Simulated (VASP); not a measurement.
**Geometry relaxation of V (part 1 of 2)**

- system: V (P6₃/mmc, 2 atoms in the cell)
- method: Kohn-Sham DFT of a periodic cell, PBE, VASP PAW PBE potentials, recommended, no spin polarisation (VASP 6.6.1)

The structure derives from an entry of the Crystallography Open Database. It belongs to a series of runs on one base structure; here: Ti -> V on all its sites, cell and atoms relaxed.

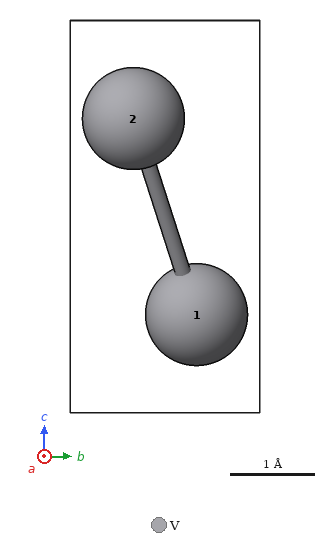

**Figure 1.** The input geometry (ball-and-stick view of the cell of the calculation, along the a axis; atoms are numbered from 1 in the order of the input). An atom can appear more than once, as a periodic image.

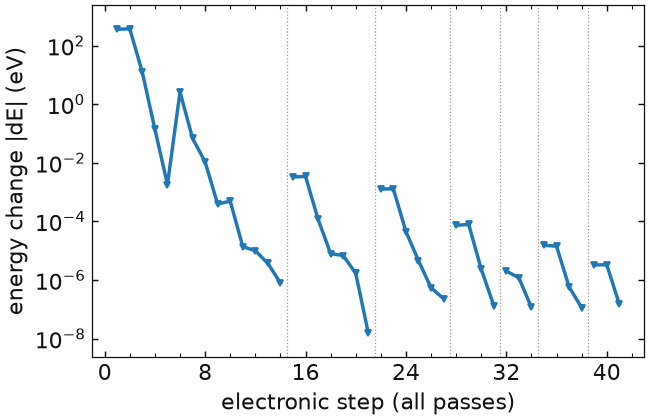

**Figure 2.** Convergence of the self-consistent field: energy change |dE| against the electronic step. Each stretch between dotted lines is the SCF of one geometry step of a relaxation. The 7 ionic steps take 3 to 14 electronic steps each. The density is held fixed in the first few steps, and dE rises again when its update begins.

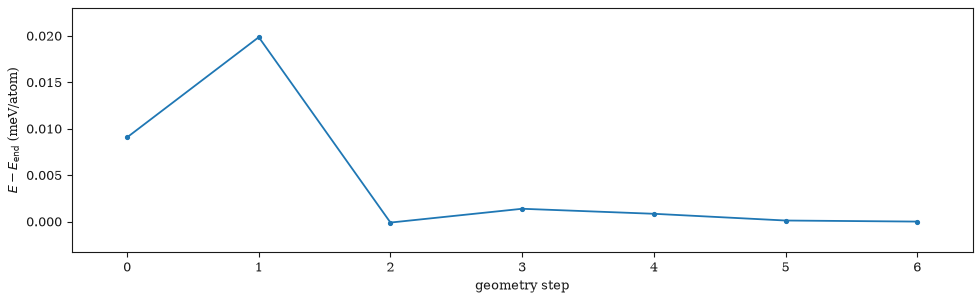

**Figure 3.** Progress of the relaxation, step by step (steps are counted from 0). The atoms keep their places relative to the cell (all moves are under 0.005 Å). Cell: a = b stay at 2.612 Å, c 4.684 → 4.687 Å (+0.1 %). Volume +0.1 %. The space group stays P6_3/mmc (No. 194). Over 6 geometry steps the energy falls by next to nothing (0.0 meV per atom). All forces vanish by symmetry, so only the cell relaxes. (Atoms are counted from 1 in the order of the input.)

These pictures come from the run below.

**INCAR**
```
SYSTEM = V
PREC = Accurate
ENCUT = 600
EDIFF = 1E-6
ISMEAR = 0
SIGMA = 0.1
LREAL = .False.
LASPH = .True.
NELM = 100
ALGO = Fast
ISIF = 3
LWAVE = .False.
LCHARG = .False.
GGA = PE
IBRION = 2
NSW = 80
EDIFFG = -0.01
```

**KPOINTS**
```
Automatic mesh
0
Gamma
  18 18 10
  0 0 0
```

**POSCAR**
```
V
1.0
    2.6118931992      0.0000000000      0.0000000000
   -1.3059465996      2.2619658625      0.0000000000
    0.0000000000      0.0000000000      4.6844785258
V
2
Direct
    0.3333333333      0.6666666667      0.2500000000
    0.6666666667      0.3333333333      0.7500000000
```

Launched with:
```bash
cat potpaw_PBE.64/V_sv/POTCAR > POTCAR
mpirun -np 1 vasp_std > vasp.out
```

**OSZICAR**
```
N       E                     dE             d eps       ncg     rms          rms(c)
DAV:   1     0.364795841941E+03    0.36480E+03   -0.18135E+04  7556   0.198E+03
DAV:   2    -0.776434584739E+01   -0.37256E+03   -0.37013E+03  7583   0.604E+02
DAV:   3    -0.199195169782E+02   -0.12155E+02   -0.11849E+02 10573   0.123E+02
DAV:   4    -0.200589629241E+02   -0.13945E+00   -0.13855E+00  8666   0.137E+01
DAV:   5    -0.200607791598E+02   -0.18162E-02   -0.18151E-02 10244   0.147E+00    0.247E+01
RMM:   6    -0.174292334376E+02    0.26315E+01   -0.11043E+01  7560   0.360E+01    0.271E+00
RMM:   7    -0.174978361060E+02   -0.68603E-01   -0.18075E+00  7681   0.749E+00    0.128E+00
RMM:   8    -0.174871429028E+02    0.10693E-01   -0.18326E-01  7800   0.427E+00    0.942E-01
RMM:   9    -0.174867537824E+02    0.38912E-03   -0.42561E-02  8556   0.153E+00    0.782E-02
RMM:  10    -0.174872493986E+02   -0.49562E-03   -0.52257E-03  9274   0.555E-01    0.613E-02
RMM:  11    -0.174872355809E+02    0.13818E-04   -0.59653E-04  8141   0.230E-01    0.258E-02
RMM:  12    -0.174872256026E+02    0.99783E-05   -0.15251E-04  8207   0.104E-01    0.359E-03
RMM:  13    -0.174872292994E+02   -0.36968E-05   -0.34942E-05  8310   0.445E-02    0.265E-03
RMM:  14    -0.174872300908E+02   -0.79142E-06   -0.55600E-06  5739   0.132E-02
   1 F= -.17487230E+02 E0= -.17478593E+02  d E =-.174872E+02
       N       E                     dE             d eps       ncg     rms          rms(c)
DAV:   1    -0.174905178897E+02   -0.32886E-02   -0.77124E-02  9005   0.404E+00    0.581E-01
RMM:   2    -0.174870889808E+02    0.34289E-02   -0.16004E-02  7625   0.138E+00    0.135E-01
RMM:   3    -0.174872078773E+02   -0.11890E-03   -0.24415E-03  7756   0.296E-01    0.853E-02
RMM:   4    -0.174871999358E+02    0.79414E-05   -0.30886E-04  7909   0.179E-01    0.242E-02
RMM:   5    -0.174872067978E+02   -0.68620E-05   -0.89961E-05  9005   0.749E-02    0.525E-03
RMM:   6    -0.174872084911E+02   -0.16933E-05   -0.10989E-05  6423   0.273E-02    0.453E-03
RMM:   7    -0.174872085068E+02   -0.15702E-07   -0.21815E-06  4999   0.179E-02
   2 F= -.17487209E+02 E0= -.17478547E+02  d E =0.215840E-04
       N       E                     dE             d eps       ncg     rms          rms(c)
DAV:   1    -0.174884954658E+02   -0.12870E-02   -0.29049E-02  8319   0.247E+00    0.358E-01
RMM:   2    -0.174872079000E+02    0.12876E-02   -0.60147E-03  7630   0.849E-01    0.833E-02
RMM:   3    -0.174872527345E+02   -0.44835E-04   -0.91320E-04  7765   0.181E-01    0.529E-02
RMM:   4    -0.174872481299E+02    0.46046E-05   -0.11296E-04  7867   0.110E-01    0.149E-02
RMM:   5    -0.174872486727E+02   -0.54286E-06   -0.32826E-05  7898   0.455E-02    0.314E-03
RMM:   6    -0.174872484422E+02    0.23055E-06   -0.47252E-06  5714   0.178E-02
   3 F= -.17487248E+02 E0= -.17478601E+02  d E =-.183514E-04
       N       E                     dE             d eps       ncg     rms          rms(c)
DAV:   1    -0.174873223041E+02   -0.73631E-04   -0.16916E-03  8792   0.597E-01    0.870E-02
RMM:   2    -0.174872432538E+02    0.79050E-04   -0.36487E-04  7623   0.209E-01    0.211E-02
RMM:   3    -0.174872456076E+02   -0.23538E-05   -0.55805E-05  6729   0.441E-02    0.133E-02
RMM:   4    -0.174872454735E+02    0.13415E-06   -0.70966E-06  5982   0.273E-02
   4 F= -.17487245E+02 E0= -.17478595E+02  d E =-.153827E-04
       N       E                     dE             d eps       ncg     rms          rms(c)
DAV:   1    -0.174872476250E+02   -0.20174E-05   -0.33914E-05 10196   0.784E-02    0.109E-02
RMM:   2    -0.174872464356E+02    0.11894E-05   -0.61717E-06  5712   0.274E-02    0.304E-03
RMM:   3    -0.174872465514E+02   -0.11576E-06   -0.86224E-07  4096   0.544E-03
   5 F= -.17487247E+02 E0= -.17478597E+02  d E =-.164606E-04
       N       E                     dE             d eps       ncg     rms          rms(c)
DAV:   1    -0.174872617694E+02   -0.15334E-04   -0.33223E-04  8023   0.266E-01    0.377E-02
RMM:   2    -0.174872475278E+02    0.14242E-04   -0.67490E-05  7640   0.899E-02    0.905E-03
RMM:   3    -0.174872481085E+02   -0.58068E-06   -0.10339E-05  5674   0.193E-02    0.571E-03
RMM:   4    -0.174872479950E+02    0.11341E-06   -0.14032E-06  4328   0.123E-02
   6 F= -.17487248E+02 E0= -.17478600E+02  d E =-.179042E-04
       N       E                     dE             d eps       ncg     rms          rms(c)
DAV:   1    -0.174872513907E+02   -0.32822E-05   -0.77918E-05  7739   0.130E-01    0.186E-02
RMM:   2    -0.174872480779E+02    0.33127E-05   -0.16026E-05  7578   0.438E-02    0.424E-03
RMM:   3    -0.174872482295E+02   -0.15155E-06   -0.24533E-06  4935   0.969E-03
   7 F= -.17487248E+02 E0= -.17478600E+02  d E =-.181387E-04
```

**Parts of OUTCAR**
```
SYSTEM = V
   PREC = Accurate
   ENCUT = 600
   EDIFF = 1E-6
   ISMEAR = 0
   LREAL = .False.
   LASPH = .True.
   NELM = 100
   ISIF = 3
   GGA = PE
   IBRION = 2
   NSW = 80
   EDIFFG = -0.01

 ion  position               nearest neighbor table
   1  0.333  0.667  0.250-   2 2.79   2 2.79   2 2.79   2 2.79   2 2.79   2 2.79
   2  0.667  0.333  0.750-   1 2.79   1 2.79   1 2.79   1 2.79   1 2.79   1 2.79

  LATTYP: Found a hexagonal cell.
 ALAT       =     2.6118931992
 C/A-ratio  =     1.7935184054

  Lattice vectors:

 A1 = (   2.6118931992,   0.0000000000,   0.0000000000)
 A2 = (  -1.3059465996,   2.2619658625,   0.0000000000)
 A3 = (   0.0000000000,   0.0000000000,   4.6844785258)

Analysis of symmetry for initial positions (statically):
=====================================================================
 Subroutine PRICEL returns:
 Original cell was already a primitive cell.

 Routine SETGRP: Setting up the symmetry group for a
 hexagonal supercell.

 Subroutine GETGRP returns: Found 24 space group operations
 (whereof 12 operations were pure point group operations)
 out of a pool of 24 trial point group operations.

The static configuration has the point symmetry D_3d.
 The point group associated with its full space group is D_6h.

Analysis of symmetry for dynamics (positions and initial velocities):
=====================================================================
 Subroutine PRICEL returns:
 Original cell was already a primitive cell.

 Routine SETGRP: Setting up the symmetry group for a
 hexagonal supercell.

 Subroutine GETGRP returns: Found 24 space group operations
 (whereof 12 operations were pure point group operations)
 out of a pool of 24 trial point group operations.

The dynamic configuration has the point symmetry D_3d.
 The point group associated with its full space group is D_6h.

 Subroutine INISYM returns: Found 24 space group operations
 (whereof 12 operations are pure point group operations),
 and found     1 'primitive' translations

----------------------------------------------------------------------------------------

                                     Primitive cell

  volume of cell :      27.6760

  direct lattice vectors                    reciprocal lattice vectors
     2.611893199  0.000000000  0.000000000     0.382864047  0.221046660  0.000000000
    -1.305946600  2.261965862  0.000000000     0.000000000  0.442093321  0.000000000
     0.000000000  0.000000000  4.684478526     0.000000000  0.000000000  0.213470933

  length of vectors
     2.611893199  2.611893199  4.684478526     0.442093321  0.442093321  0.213470933

  position of ions in fractional coordinates (direct lattice)
     0.333333333  0.666666667  0.250000000
     0.666666667  0.333333333  0.750000000

  ion indices of the primitive-cell ions
   primitive index   ion index
                 1           1
                 2           2

----------------------------------------------------------------------------------------

 KPOINTS: Automatic mesh

Automatic generation of k-mesh.
 Grid dimensions read from file:
 generate k-points for:   18   18   10

 Generating k-lattice:

  Cartesian coordinates                     Fractional coordinates (reciprocal lattice)
     0.021270225  0.012280370  0.000000000     0.055555556  0.000000000  0.000000000
     0.000000000  0.024560740  0.000000000     0.000000000  0.055555556  0.000000000
     0.000000000  0.000000000  0.021347093     0.000000000  0.000000000  0.100000000

  Length of vectors
     0.024560740  0.024560740  0.021347093

  Shift w.r.t. Gamma in fractional coordinates (k-lattice)
     0.000000000  0.000000000  0.000000000

 Subroutine IBZKPT returns following result:
 ===========================================

 Found    222 irreducible k-points:

 Following reciprocal coordinates:
            Coordinates               Weight
  0.000000  0.000000  0.000000      1.000000
  0.055556  0.000000  0.000000      6.000000
  0.111111  0.000000  0.000000      6.000000
  0.166667 -0.000000  0.000000      6.000000
  0.222222 -0.000000  0.000000      6.000000
  0.277778  0.000000  0.000000      6.000000
  0.333333 -0.000000  0.000000      6.000000
  0.388889  0.000000  0.000000      6.000000
  0.444444 -0.000000  0.000000      6.000000
  0.500000  0.000000  0.000000      3.000000
  0.055556  0.055556  0.000000      6.000000
  0.111111  0.055556  0.000000     12.000000
  0.166667  0.055556  0.000000     12.000000
  0.222222  0.055556  0.000000     12.000000
  0.277778  0.055556  0.000000     12.000000
  0.333333  0.055556  0.000000     12.000000
  0.388889  0.055556  0.000000     12.000000
  0.444444  0.055556  0.000000     12.000000
  0.111111  0.111111  0.000000      6.000000
  0.166667  0.111111  0.000000     12.000000
  0.222222  0.111111  0.000000     12.000000
  0.277778  0.111111  0.000000     12.000000
  0.333333  0.111111  0.000000     12.000000
  0.388889  0.111111  0.000000     12.000000
 [... further k-points ...]
   k-points           NKPTS =    222   k-points in BZ     NKDIM =    222   number of bands    NBANDS=     17
   number of dos      NEDOS =    301   number of ions     NIONS =      2
   total plane-waves  NPLWV =  23040
   dimension x,y,z NGX =    24 NGY =   24 NGZ =   40
   dimension x,y,z NGXF=    48 NGYF=   48 NGZF=   80
   ions per type =               2
   NGX,Y,Z   is equivalent  to a cutoff of  15.28, 15.28, 14.20 a.u.
   NGXF,Y,Z  is equivalent  to a cutoff of  30.55, 30.55, 28.39 a.u.
 SYSTEM =  V
   PREC   = accura    normal or accurate (medium, high low for compatibility)
   ISTART =      0    job   : 0-new  1-cont  2-samecut
   ICHARG =      2    charge: 1-file 2-atom 10-const
   ISPIN  =      1    spin polarized calculation?
   LNONCOLLINEAR =      F non collinear calculations
   LSORBIT =      F    spin-orbit coupling
   LASPH  =      T    aspherical Exc in radial PAW
   ENCUT  =  600.0 eV  44.10 Ry    6.64 a.u.   5.22  5.22  9.36*2*pi/ulx,y,z
   NELM   =    100;   NELMIN=  2; NELMDL= -5     # of ELM steps
   EDIFF  = 0.1E-05   stopping-criterion for ELM
   LREAL  =      F    real-space projection
   EDIFFG = -.1E-01   stopping-criterion for IOM
   NSW    =     80    number of steps for IOM
   IBRION =      2    ionic relax: 0-MD 1-quasi-New 2-CG
   NFREE  =      1    steps in history (QN), initial steepest desc. (CG)
   ISIF   =      3    stress and relaxation
   ISYM   =      2    0-nonsym 1-usesym 2-fastsym
   POTIM  = 0.5000    time-step for ionic-motion
   TEBEG  =    0.0;   TEEND  =   0.0 temperature during run
   PSTRESS=    0.0 pullay stress
   NELECT =      26.0000    total number of electrons
   NUPDOWN=      -1.0000    fix difference up-down
   EMIN   =  10.00;   EMAX   =-10.00  energy-range for DOS
   EFERMI =   0.00;   METHOD = LEGACY
   ISMEAR =     0;   SIGMA  =   0.10  broadening in eV -4-tet -1-fermi 0-gaus
   EFERMI_NEDOS =   21; number of points for ismear=-14 and -15
   IALGO  =     68    algorithm
   IMIX   =      4    mixing-type and parameters
     AMIX     =   0.40;   BMIX     =  1.00
     AMIX_MAG =   1.60;   BMIX_MAG =  1.00
  volume/ion in A,a.u.               =      13.84        93.38
  Fermi-wavevector in a.u.,A,eV,Ry     =   1.603362  3.029916 34.977465  2.570771
  Thomas-Fermi vector in A             =   2.700037
   LORBIT       =      0    0 simple, 1 ext, 2 COOP (PROOUT), +10 PAW based schemes
   GGA     = PE    functional components
   LHFCALC =     F    Hartree Fock is set to
   AEXX    =    0.0000 exact exchange contribution
   IVDW    =     0    specifies the selected vdW correction
   LEPSILON=     F    determine dielectric tensor
   LRPA    =     F    only Hartree local field effects (RPA)
 conjugate gradient relaxation of ions
 non-spin polarized calculation
 RMM-DIIS sequential band-by-band and
 Gauss-broadening in eV      SIGMA  =   0.10
  energy-cutoff  :      600.00
  volume of cell :       27.68
 maximum number of plane-waves:       940
 NGX is ok and might be reduce to    24
   NGX = 11   NGY = 11   NGZ = 19

--------------------------------------- Ionic step        1  -------------------------------------------

 number of electron      26.0000007 magnetization

 Free energy of the ion-electron system (eV)
  ---------------------------------------------------
  ext. energy  EPLUGINS =         0.00000000
  ---------------------------------------------------
  free energy    TOTEN  =       -17.48723009 eV

  energy without entropy =      -17.46995505  energy(sigma->0) =      -17.47859257

------------------------ aborting loop because EDIFF is reached ----------------------------------------

  FORCE on cell =-STRESS in cart. coord.  units (eV):
  Direction    XX          YY          ZZ          XY          YZ          ZX
  --------------------------------------------------------------------------------------
  -------------------------------------------------------------------------------------
  Total        0.0215552      0.0215552      0.0632409      0.0000000     -0.0000000     -0.0000000
  in kB        1.2478406      1.2478406      3.6610528      0.0000000     -0.0000000     -0.0000000
  external PRESSURE =       2.0522446 kB  Pullay stress =       0.0000000 kB

 VOLUME and BASIS-vectors are now :
 -----------------------------------------------------------------------------
  energy-cutoff  :      600.00
  volume of cell :       27.68
      direct lattice vectors                 reciprocal lattice vectors
     2.611893199  0.000000000  0.000000000     0.382864047  0.221046660  0.000000000
    -1.305946600  2.261965862  0.000000000     0.000000000  0.442093321  0.000000000
     0.000000000  0.000000000  4.684478526     0.000000000  0.000000000  0.213470933

 POSITION                                       TOTAL-FORCE (eV/Angst)
 -----------------------------------------------------------------------------------
     -0.00000      1.50798      1.17112         0.000000     -0.000000      0.000000
      1.30595      0.75399      3.51336        -0.000000      0.000000      0.000000
 -----------------------------------------------------------------------------------
    total drift:                               -0.000000      0.000000     -0.000000

  FREE ENERGIE OF THE ION-ELECTRON SYSTEM (eV)
  ---------------------------------------------------
  free  energy   TOTEN  =       -17.4872300908 eV

  energy  without entropy=      -17.4699550488  energy(sigma->0) =      -17.47859257

--------------------------------------- Ionic step        2  -------------------------------------------

 number of electron      26.0000006 magnetization

------------------------ aborting loop because EDIFF is reached ----------------------------------------
```

Time and hardware: the PBE cell relaxation behind this (2 atoms in its input) took 4.2 min of wall time on one MPI rank of Intel Xeon Platinum 8488C (Sapphire Rapids). The host was shared, so the time is rough.
